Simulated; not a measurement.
# Geometry relaxation of La2Cu2SeSO2 (part 1 of 3)

La2Cu2SeSO2 (P1, 32 atoms in the cell), computed with DFT PBE+U, scalar-relativistic, plane waves, PAW, Ueff = 4 eV on Cu d; Ueff = 5.5 eV on S p, no spin polarisation.

The structure derives from a Materials Project entry. It belongs to a series of runs on one base structure; here: the perfect supercell shaken and relaxed.

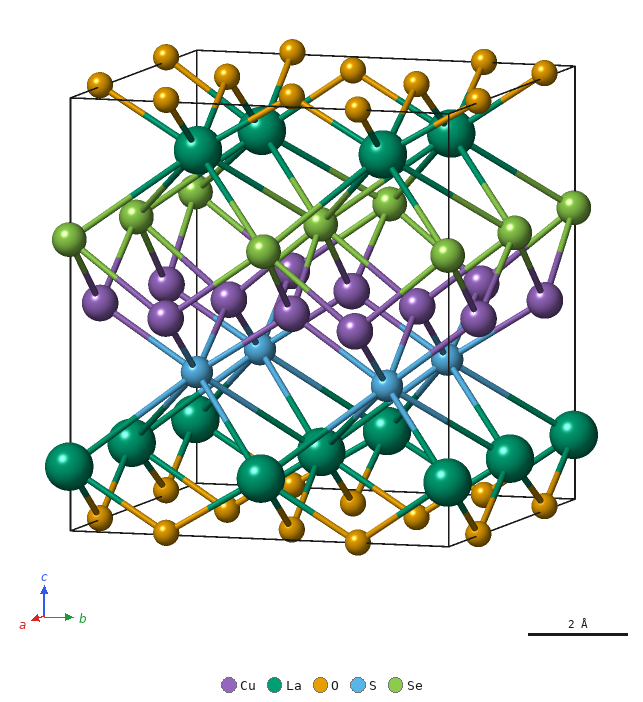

*The structure as given in the input (ball-and-stick view of the cell of the calculation, seen slightly off an axis). An atom can appear more than once, as a periodic image.*

**The input**
```yaml
crystal:
  lattice:
    - [0.0, -8.0913065392, 0.0]
    - [8.0913065392, 0.0, 0.0]
    - [0.0, 0.0, 8.8535651868]
  atoms:
    - { symbol: Cu, position: [0.2555683148, 0.4950410988, 0.4899941009] }
    - { symbol: Cu, position: [0.7480496298, 0.500447994, 0.4921527932] }
    - { symbol: Cu, position: [0.2508398328, 0.0039696856, 0.4866205322] }
    - { symbol: Cu, position: [0.753939924, -0.0036099136, 0.4990612972] }
    - { symbol: Cu, position: [0.0045920422, 0.2531082705, 0.5002735699] }
    - { symbol: Cu, position: [0.5021055408, 0.2527411919, 0.4886416871] }
    - { symbol: Cu, position: [0.0022296166, 0.7525411007, 0.4886639745] }
    - { symbol: Cu, position: [0.5060495781, 0.7515234079, 0.4917359578] }
    - { symbol: La, position: [0.242597382, 0.2531549857, 0.8498369231] }
    - { symbol: La, position: [0.7548395883, 0.2553739419, 0.8616356354] }
    - { symbol: La, position: [0.2455818316, 0.7546086654, 0.8624834454] }
    - { symbol: La, position: [0.7580088175, 0.7448214405, 0.8699287927] }
    - { symbol: La, position: [0.4941220329, -0.0070636789, 0.1476073876] }
    - { symbol: La, position: [1.0029128951, -0.0023400052, 0.1486351835] }
    - { symbol: La, position: [0.5035144541, 0.4970406034, 0.1460094397] }
    - { symbol: La, position: [1.0033258305, 0.5042841511, 0.1395941846] }
    - { symbol: O, position: [0.2492316922, 0.0024406962, 0.0114034016] }
    - { symbol: O, position: [0.7534420976, -0.0044536399, 0.002018835] }
    - { symbol: O, position: [0.2452490396, 0.4950971097, -0.0014163464] }
    - { symbol: O, position: [0.7495883164, 0.5014424461, -0.0059143017] }
    - { symbol: O, position: [0.0042665268, 0.2543445554, 0.0052802806] }
    - { symbol: O, position: [0.5007524328, 0.2475375471, 0.0030280091] }
    - { symbol: O, position: [-0.0149348374, 0.754429681, -0.0008304724] }
    - { symbol: O, position: [0.5038855423, 0.7490497181, 0.0047422669] }
    - { symbol: S, position: [0.2495136286, 0.2504437469, 0.3463559518] }
    - { symbol: S, position: [0.7539573119, 0.2521119779, 0.3488497861] }
    - { symbol: S, position: [0.2551127118, 0.7472504357, 0.3410509336] }
    - { symbol: S, position: [0.748297101, 0.7524514891, 0.3348490061] }
    - { symbol: Se, position: [0.4992401532, 0.0071489834, 0.6700791003] }
    - { symbol: Se, position: [-0.0051726306, -0.004884507, 0.6720212727] }
    - { symbol: Se, position: [0.5037472841, 0.4956193584, 0.6714641108] }
    - { symbol: Se, position: [-0.0015463344, 0.5095457798, 0.663428804] }
basis:
  ecutwfc: 420
  xc_grid: 2
kpoints:
  mp_grid: { grid: [2, 2, 2], shift: [0.0, 0.0, 0.0] }
hamiltonian:
  xc: pbe
  hubbard:
    sites: [{ species: Cu, l: d, u_eff: 4.0 }, { species: S, l: p, u_eff: 5.5 }]
scf:
  occupations: { method: gaussian, width: 0.02 }
output:
  forces: true
  stress: false
  eigenvalues: true
relax:
  adjacent_minimum: "off"
  f_tol: 0.03
  max_steps: 25
```

Command:
```bash
dft run input.yaml --threads 8 --pin off --max-ram 14336MiB --backend cpu --events-out ev --progress --plain --runs-dir out
```

**Output**
```
Cu: projections on atomic orbitals take those of the free atom [Ne] 3s2 3p6 3d10 4s1, of charge +0.00 (hamiltonian.pseudopotentials.projection_atoms); the dataset's partial waves leave at most 2.0e-6 of an orbital's norm unspanned inside its sphere
La: projections on atomic orbitals take those of the free atom [Kr 4d10] 4f0 5s2 5p6 5d1 6s2, of charge +0.00 (hamiltonian.pseudopotentials.projection_atoms); the dataset's partial waves leave at most 1.9e-5 of an orbital's norm unspanned inside its sphere
O: projections on atomic orbitals take those of the free atom [He] 2s2 2p4, of charge +0.00 (hamiltonian.pseudopotentials.projection_atoms); the dataset's partial waves leave at most 1.9e-8 of an orbital's norm unspanned inside its sphere
S: projections on atomic orbitals take those of the free atom [Ne] 3s2 3p4, of charge +0.00 (hamiltonian.pseudopotentials.projection_atoms); the dataset's partial waves leave at most 1.6e-7 of an orbital's norm unspanned inside its sphere
Se: projections on atomic orbitals take those of the free atom [Ar] 3d10 4s2 4p4, of charge +0.00 (hamiltonian.pseudopotentials.projection_atoms); the dataset's partial waves leave at most 2.3e-6 of an orbital's norm unspanned inside its sphere
Engine: dft, x86_64-unknown-linux-gnu
Pseudopotentials: kind: paw
Pseudopotential: Cu, paw, valence charge 19, recommended cutoff 420 eV (normal), Cu.paw
Pseudopotential: La, paw, valence charge 11, recommended cutoff 420 eV (normal), La.paw
Pseudopotential: O, paw, valence charge 6, recommended cutoff 420 eV (normal), O.paw
Pseudopotential: S, paw, valence charge 6, recommended cutoff 420 eV (normal), S.paw
Pseudopotential: Se, paw, valence charge 16, recommended cutoff 420 eV (normal), Se.paw
Functional definition: PBE
  parameter kappa = 0.804
  parameter beta = 0.06672455060314922
  exchange = pbe_x(kappa = kappa, mu = beta*pi^2/3)
  correlation = pbe_c(beta = beta)
Crystal: 32 atoms, lattice volume = 579.636 Å³
Basis set: ecut = 420 eV, 11285 PW (Γ), exchange–correlation on 120×120×120 points (8 copies of the dense FFT grid, shifted against one another)
Bands: 226, of which v1, the nominal top of the filled ones, is band 188 counted from 1 (187 counted from 0)
Symmetry: 1 space group operations
Space group: P1 (ITA 1), of the structure as read, at distance tolerance 8.3e-5 Å
k-points: 8
Non-local potential: Cu, projectors of the file, l = 0: 3, l = 1: 2, l = 2: 3, l = 3: 1
Non-local potential: La, projectors of the file, l = 0: 3, l = 1: 2, l = 2: 2, l = 3: 3
Non-local potential: O, projectors of the file, l = 0: 2, l = 1: 2, l = 2: 1
Non-local potential: S, projectors of the file, l = 0: 2, l = 1: 2, l = 2: 2
Non-local potential: Se, projectors of the file, l = 0: 2, l = 1: 2, l = 2: 3, l = 3: 1
PAW form: soft (Blöchl's): semilocal exchange-correlation on the pseudo side does not see the compensation charge
PAW one-centre angular grid: Cu, 590 points (default); XC on 64 Gauss nodes
PAW one-centre angular grid: La, 590 points (default); XC on 64 Gauss nodes
PAW one-centre angular grid: O, 110 points (default); XC on 64 Gauss nodes
PAW one-centre angular grid: S, 110 points (default); XC on 64 Gauss nodes
PAW one-centre angular grid: Se, 590 points (default); XC on 64 Gauss nodes
Initial density: superposition of atomic densities (chi_scale 0.1, normalization cell, long waves of neutral atoms under a Hubbard term (reshape's long-wave potential 0.44 eV rms, cloud 3.27 Å wide))
Initial wavefunctions: pseudopotential atomic-orbital guess
Functional: x = pbe(κ = 0.804, μ = 0.2195149727645171), c = pbe(β = 0.06672455060314922)
SCF iter   1: F=—  HF=-133061.173829 eV  |F-HF|=—  |Δ(HF+E_count)|=         —  Δρ=5.35e-2  dr2=2.25e1  ethr=3.10e-3  ⟨swp⟩=6.0  Hψ=6449  notcnv=0
preconditioner: auto → Resta (q_TF=auto, 2.538 Å⁻¹)  ε∞=8.8  [insulator: Δε(μ)=0.848 eV  Ē_g=8.810 eV  σ=0.020 eV  W_gap=1.00  n_scr=154 (ndim 8)  ℏωp=24.7 eV  f_vac=0.000  D(μ)=0.00/eV (n_scr^D=0)  ε∞_Penn≈8.8]
SCF iter   2: F=—  HF=-133059.223653 eV  |F-HF|=—  |Δ(HF+E_count)|=    1.95e0  Δρ=2.32e-2  dr2=4.50e0  ethr=3.10e-3  ⟨swp⟩=4.2  Hψ=3258  notcnv=0  defer=242
SCF iter   3: F=—  HF=-133059.030723 eV  |F-HF|=—  |Δ(HF+E_count)|=   1.93e-1  Δρ=1.48e-2  dr2=1.57e0  ethr=1.20e-3  ⟨swp⟩=4.0  Hψ=2708  notcnv=0  defer=242
SCF iter   4: F=—  HF=-133059.009693 eV  |F-HF|=—  |Δ(HF+E_count)|=   2.10e-2  Δρ=1.00e-2  dr2=4.17e-1  ethr=4.17e-4  ⟨swp⟩=5.2  Hψ=3027  notcnv=0  defer=237
SCF iter   5: F=—  HF=-133058.949291 eV  |F-HF|=—  |Δ(HF+E_count)|=   6.04e-2  Δρ=4.74e-3  dr2=1.02e-1  ethr=1.11e-4  ⟨swp⟩=3.2  Hψ=3338  notcnv=0  defer=237
SCF iter   6: F=—  HF=-133058.943895 eV  |F-HF|=—  |Δ(HF+E_count)|=   5.40e-3  Δρ=1.41e-3  dr2=1.76e-2  ethr=2.72e-5  ⟨swp⟩=2.6  Hψ=3539  notcnv=0  defer=237
SCF iter   7: F=—  HF=-133058.949662 eV  |F-HF|=—  |Δ(HF+E_count)|=   5.77e-3  Δρ=7.58e-4  dr2=4.10e-3  ethr=4.67e-6  ⟨swp⟩=2.0  Hψ=2782  notcnv=0  defer=237
SCF iter   8: F=—  HF=-133058.950255 eV  |F-HF|=—  |Δ(HF+E_count)|=   5.93e-4  Δρ=3.33e-4  dr2=6.83e-4  ethr=1.09e-6  ⟨swp⟩=2.1  Hψ=3083  notcnv=0  defer=237
SCF iter   9: F=—  HF=-133058.950532 eV  |F-HF|=—  |Δ(HF+E_count)|=   2.77e-4  Δρ=3.66e-4  dr2=5.40e-4  ethr=1.82e-7  ⟨swp⟩=2.0  Hψ=3090  notcnv=0  defer=237
SCF iter  10: F=—  HF=-133058.950445 eV  |F-HF|=—  |Δ(HF+E_count)|=   8.66e-5  Δρ=1.08e-4  dr2=6.69e-5  ethr=1.44e-7  ⟨swp⟩=2.0  Hψ=3082  notcnv=0  defer=237
SCF iter  11: F=-133058.950447 eV  HF=-133058.950449 eV  |F-HF|=2.04e-6  |Δ(HF+E_count)|=   4.28e-6  Δρ=4.27e-5  dr2=1.18e-5  ethr=5.98e-9  ⟨swp⟩=15.9  Hψ=11339  notcnv=0
SCF 1 converged in 11 iterations: F = -133058.950447 eV  dr2 = 1.18e-5
  greatest PAW one-centre occupation: 1.000 electrons in one spin orbital (limit 2), on the Cu atom at site 7 (counted from 0), in its partial waves of l = 0
relax step   1: F+E_penalty+E_count = -133058.95044720 eV  Δ(F+E_penalty+E_count) = +0.000e0 eV  max|allowed force component| = 2.123e0 eV/Å  Δτ_max = 0.0000 Å  (11 SCF iters, dr2 threshold 2.25e-5 eV, accepted)
Initial density: handed on by an earlier stage of this run
Initial wavefunctions: those handed on with the density
iter 1 solved again at ethr=4.02e-4 eV; its pass at ethr=3.10e-3 eV (dr2=1.51e0 eV) is discarded
SCF iter   1: F=—  HF=-133059.347903 eV  |F-HF|=—  |Δ(HF+E_count)|=         —  Δρ=1.35e-2  dr2=1.51e0  ethr=4.02e-4  ⟨swp⟩=1.0  Hψ=7647  notcnv=0  defer=110
preconditioner: auto → Resta (q_TF=auto, 2.538 Å⁻¹)  ε∞=7.3  [insulator: Δε(μ)=2.102 eV  Ē_g=9.818 eV  σ=0.020 eV  W_gap=1.00  n_scr=154 (ndim 8)  ℏωp=24.7 eV  f_vac=0.003  D(μ)=0.00/eV (n_scr^D=0)  ε∞_Penn≈7.3]
SCF iter   2: F=—  HF=-133059.069502 eV  |F-HF|=—  |Δ(HF+E_count)|=   2.78e-1  Δρ=6.05e-3  dr2=3.16e-1  ethr=4.01e-4  ⟨swp⟩=5.0  Hψ=2745  notcnv=0  defer=112
SCF iter   3: F=—  HF=-133059.004367 eV  |F-HF|=—  |Δ(HF+E_count)|=   6.51e-2  Δρ=3.31e-3  dr2=8.66e-2  ethr=8.40e-5  ⟨swp⟩=3.4  Hψ=3236  notcnv=0  defer=242
SCF iter   4: F=—  HF=-133058.989303 eV  |F-HF|=—  |Δ(HF+E_count)|=   1.51e-2  Δρ=1.91e-3  dr2=1.54e-2  ethr=2.30e-5  ⟨swp⟩=3.8  Hψ=3157  notcnv=0  defer=242
SCF iter   5: F=—  HF=-133058.986319 eV  |F-HF|=—  |Δ(HF+E_count)|=   2.98e-3  Δρ=7.08e-4  dr2=2.79e-3  ethr=4.09e-6  ⟨swp⟩=2.0  Hψ=3318  notcnv=0  defer=242
SCF iter   6: F=—  HF=-133058.986035 eV  |F-HF|=—  |Δ(HF+E_count)|=   2.85e-4  Δρ=2.59e-4  dr2=4.52e-4  ethr=7.41e-7  ⟨swp⟩=2.0  Hψ=3076  notcnv=0  defer=242
SCF iter   7: F=—  HF=-133058.986014 eV  |F-HF|=—  |Δ(HF+E_count)|=   2.04e-5  Δρ=1.13e-4  dr2=7.82e-5  ethr=2.66e-8  ⟨swp⟩=13.9  Hψ=11023  notcnv=0
SCF iter   8: F=—  HF=-133058.986055 eV  |F-HF|=—  |Δ(HF+E_count)|=   4.06e-5  Δρ=1.05e-4  dr2=4.13e-5  ethr=2.08e-8  ⟨swp⟩=7.0  Hψ=7732  notcnv=0
SCF iter   9: F=-133058.986046 eV  HF=-133058.986047 eV  |F-HF|=1.07e-6  |Δ(HF+E_count)|=   7.89e-6  Δρ=2.97e-5  dr2=4.13e-6  ethr=1.10e-8  ⟨swp⟩=6.0  Hψ=7198  notcnv=0
SCF 2 converged in 9 iterations: F = -133058.986046 eV  dr2 = 4.13e-6
relax step   2: F+E_penalty+E_count = -133058.98604576 eV  Δ(F+E_penalty+E_count) = -3.560e-2 eV  max|allowed force component| = 1.383e0 eV/Å  Δτ_max = 0.1954 Å  (9 SCF iters, dr2 threshold 1.00e-4 eV, accepted)
SCF iter   1: F=—  HF=-133059.769641 eV  |F-HF|=—  |Δ(HF+E_count)|=         —  Δρ=8.41e-3  dr2=5.18e-1  ethr=1.60e-3  ⟨swp⟩=6.5  Hψ=4745  notcnv=0  defer=234
preconditioner: auto → Resta (q_TF=auto, 2.538 Å⁻¹)  ε∞=7.2  [insulator: Δε(μ)=2.227 eV  Ē_g=9.900 eV  σ=0.020 eV  W_gap=1.00  n_scr=154 (ndim 8)  ℏωp=24.7 eV  f_vac=0.002  D(μ)=0.00/eV (n_scr^D=0)  ε∞_Penn≈7.2]
SCF iter   2: F=—  HF=-133059.675173 eV  |F-HF|=—  |Δ(HF+E_count)|=   9.45e-2  Δρ=3.79e-3  dr2=1.02e-1  ethr=1.38e-4  ⟨swp⟩=3.1  Hψ=3174  notcnv=0  defer=233
SCF iter   3: F=—  HF=-133059.655015 eV  |F-HF|=—  |Δ(HF+E_count)|=   2.02e-2  Δρ=1.98e-3  dr2=2.99e-2  ethr=2.70e-5  ⟨swp⟩=3.9  Hψ=2873  notcnv=0  defer=233
SCF iter   4: F=—  HF=-133059.649812 eV  |F-HF|=—  |Δ(HF+E_count)|=   5.20e-3  Δρ=1.08e-3  dr2=4.80e-3  ethr=7.94e-6  ⟨swp⟩=2.4  Hψ=3326  notcnv=0  defer=233
SCF iter   5: F=—  HF=-133059.648871 eV  |F-HF|=—  |Δ(HF+E_count)|=   9.41e-4  Δρ=3.88e-4  dr2=8.16e-4  ethr=1.28e-6  ⟨swp⟩=2.0  Hψ=3097  notcnv=0  defer=233
SCF iter   6: F=-133059.648817 eV  HF=-133059.648824 eV  |F-HF|=6.87e-6  |Δ(HF+E_count)|=   4.68e-5  Δρ=9.39e-5  dr2=6.95e-5  ethr=2.66e-8  ⟨swp⟩=13.4  Hψ=10509  notcnv=0
SCF 3 converged in 6 iterations: F = -133059.648817 eV  dr2 = 6.95e-5
  greatest PAW one-centre occupation: 1.000 electrons in one spin orbital (limit 2), on the Cu atom at site 1 (counted from 0), in its partial waves of l = 0
relax step   3: F+E_penalty+E_count = -133059.64881745 eV  Δ(F+E_penalty+E_count) = -6.628e-1 eV  max|allowed force component| = 1.382e-1 eV/Å  Δτ_max = 0.1056 Å  (6 SCF iters, dr2 threshold 1.00e-4 eV, accepted)
SCF iter   1: F=—  HF=-133059.658866 eV  |F-HF|=—  |Δ(HF+E_count)|=         —  Δρ=1.11e-3  dr2=5.70e-3  ethr=4.90e-5  ⟨swp⟩=3.2  Hψ=3114  notcnv=0  defer=229
preconditioner: auto → Resta (q_TF=auto, 2.538 Å⁻¹)  ε∞=7.2  [insulator: Δε(μ)=2.228 eV  Ē_g=9.888 eV  σ=0.020 eV  W_gap=1.00  n_scr=154 (ndim 8)  ℏωp=24.7 eV  f_vac=0.002  D(μ)=0.00/eV (n_scr^D=0)  ε∞_Penn≈7.2]
SCF iter   2: F=—  HF=-133059.657904 eV  |F-HF|=—  |Δ(HF+E_count)|=   9.62e-4  Δρ=5.68e-4  dr2=1.69e-3  ethr=1.52e-6  ⟨swp⟩=2.1  Hψ=2721  notcnv=0  defer=225
SCF iter   3: F=—  HF=-133059.657712 eV  |F-HF|=—  |Δ(HF+E_count)|=   1.92e-4  Δρ=4.39e-4  dr2=7.99e-4  ethr=4.48e-7  ⟨swp⟩=2.0  Hψ=3031  notcnv=0  defer=225
SCF iter   4: F=—  HF=-133059.657248 eV  |F-HF|=—  |Δ(HF+E_count)|=   4.65e-4  Δρ=1.48e-4  dr2=1.03e-4  ethr=2.12e-7  ⟨swp⟩=2.0  Hψ=3087  notcnv=0  defer=225
SCF iter   5: F=—  HF=-133059.657232 eV  |F-HF|=—  |Δ(HF+E_count)|=   1.61e-5  Δρ=5.45e-5  dr2=1.81e-5  ethr=2.73e-8  ⟨swp⟩=2.0  Hψ=3041  notcnv=0  defer=225
SCF iter   6: F=—  HF=-133059.657232 eV  |F-HF|=—  |Δ(HF+E_count)|=   2.51e-7  Δρ=1.77e-5  dr2=1.78e-6  ethr=4.81e-9  ⟨swp⟩=2.0  Hψ=2349  notcnv=0  defer=225
SCF iter   7: F=—  HF=-133059.657233 eV  |F-HF|=—  |Δ(HF+E_count)|=   9.18e-7  Δρ=2.16e-5  dr2=1.72e-6  ethr=3.18e-10  ⟨swp⟩=12.8  Hψ=9204  notcnv=0
SCF iter   8: F=-133059.657232 eV  HF=-133059.657232 eV  |F-HF|=2.33e-8  |Δ(HF+E_count)|=   2.83e-7  Δρ=3.70e-6  dr2=7.62e-8  ethr=3.18e-10  ⟨swp⟩=3.2  Hψ=6677  notcnv=0
SCF 4 converged in 8 iterations: F = -133059.657232 eV  dr2 = 7.62e-8
  greatest PAW one-centre occupation: 1.000 electrons in one spin orbital (limit 2), on the Cu atom at site 3 (counted from 0), in its partial waves of l = 0
relax step   4: F+E_penalty+E_count = -133059.65723245 eV  Δ(F+E_penalty+E_count) = -8.415e-3 eV  max|allowed force component| = 1.558e-2 eV/Å  Δτ_max = 0.0262 Å  (8 SCF iters, dr2 threshold 1.19e-6 eV, accepted)
iter 1 solved again at ethr=2.03e-11 eV; its pass at ethr=3.10e-3 eV (dr2=7.63e-8 eV) is discarded
SCF iter   1: F=—  HF=-133059.657232 eV  |F-HF|=—  |Δ(HF+E_count)|=         —  Δρ=3.70e-6  dr2=7.63e-8  ethr=2.03e-11  ⟨swp⟩=1.0  Hψ=4224  notcnv=0
preconditioner: auto → Resta (q_TF=auto, 2.538 Å⁻¹)  ε∞=7.2  [insulator: Δε(μ)=2.225 eV  Ē_g=9.886 eV  σ=0.020 eV  W_gap=1.00  n_scr=154 (ndim 8)  ℏωp=24.7 eV  f_vac=0.002  D(μ)=0.00/eV (n_scr^D=0)  ε∞_Penn≈7.2]
SCF iter   2: F=-133059.657232 eV  HF=-133059.657232 eV  |F-HF|=8.06e-9  |Δ(HF+E_count)|=   8.15e-9  Δρ=2.74e-6  dr2=3.83e-8  ethr=2.03e-11  ⟨swp⟩=4.0  Hψ=6304  notcnv=0
SCF 5 converged in 2 iterations: F = -133059.657232 eV  dr2 = 3.83e-8
relax step   5: F+E_penalty+E_count = -133059.65723247 eV  Δ(F+E_penalty+E_count) = -2.334e-8 eV  max|allowed force component| = 1.555e-2 eV/Å  Δτ_max = 0.0000 Å  (2 SCF iters, accepted)
```

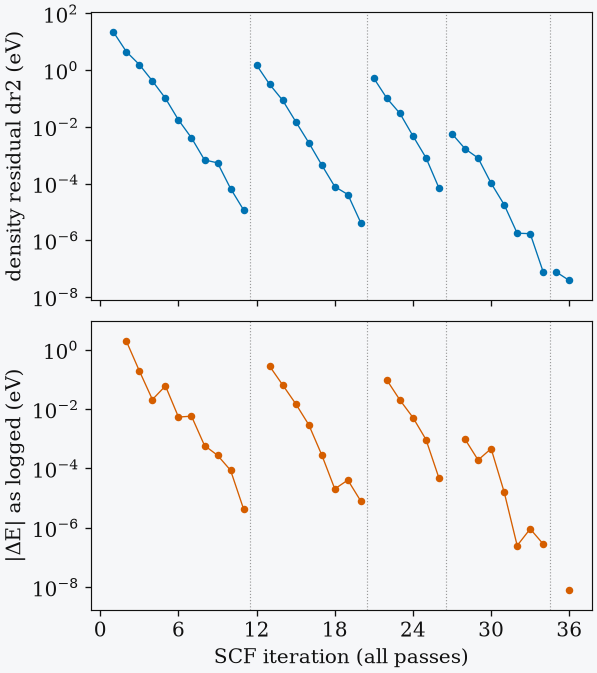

*Convergence of the self-consistent field: density residual dr2 and size of the energy change against the SCF iteration. The dotted lines part the SCF passes of the relaxation: geometry steps, rejected trials and re-solves on a re-selected basis.*

The 5 passes take 2 to 11 iterations each, 36 in all.

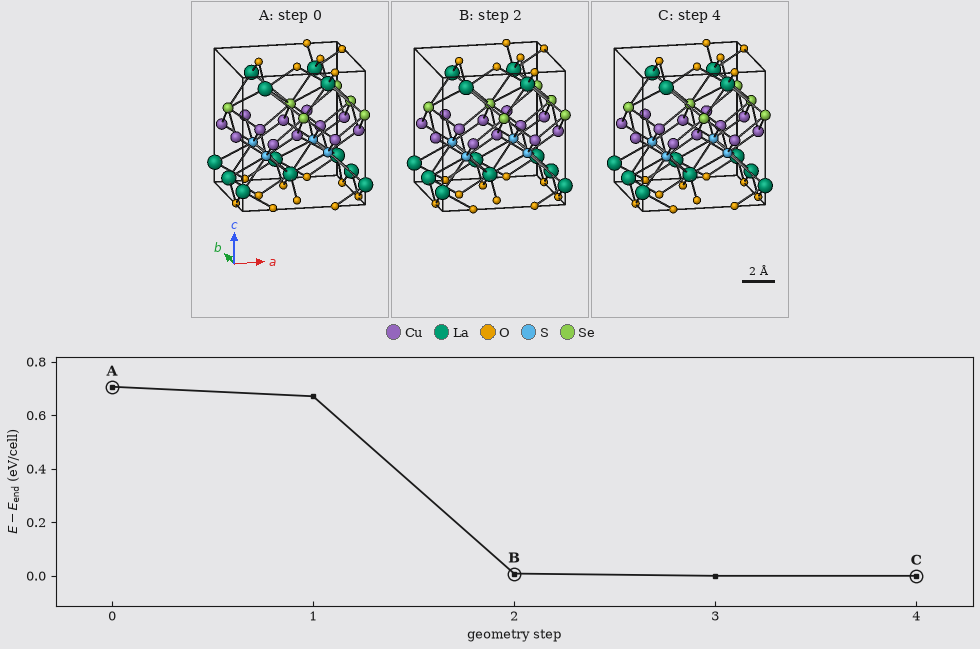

*Frames of the relaxation (ball-and-stick view of the cell of the calculation, seen slightly off an axis) above the curves, on which the letters mark them (the first geometry is step 0 here and step 1 in the log).*

Time and hardware: the PBE+U relaxation behind this (32 atoms in its input) took 30 s (wall time) on 8 threads of AMD EPYC 9R45 (Zen 5), with a peak memory of 5.3 GiB. The host was shared, so the time is rough. The program was a development build.
